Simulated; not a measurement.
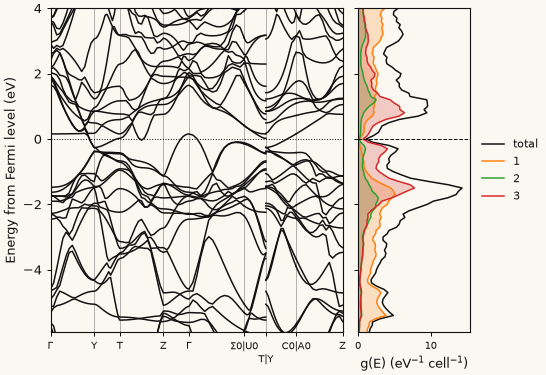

Band structure and density of states. Energies are counted from the Fermi level. The partial curves are projected on Löwdin-orthogonalised atomic shells.

Calculation on Cr₂Ge₆Mo, space group Fmmm, 9 atoms in the cell.

Computed with an electronic-structure code: DFT PBE, scalar-relativistic, plane waves, PAW, no spin polarisation, 10×10×10 k mesh, 420 eV cutoff.

### The numbered curves are projections. Which is which? The candidates: Cr, Ge, Mo.

1 is Ge; 2 is Mo; 3 is Cr.

### Is there a gap at the Fermi level?

A metal: 2 bands cross the Fermi level along this path.

The run has no spin polarisation, so a magnetic state may lie lower. The structure is an invented one, so it need not be a known or stable phase.

Timing: the PBE single point behind this (9 atoms in its input) took 85 s (wall time) on 4 threads of Arm Neoverse V2, with a peak memory of 2.2 GiB. The host was shared with other jobs. The program was a development build.
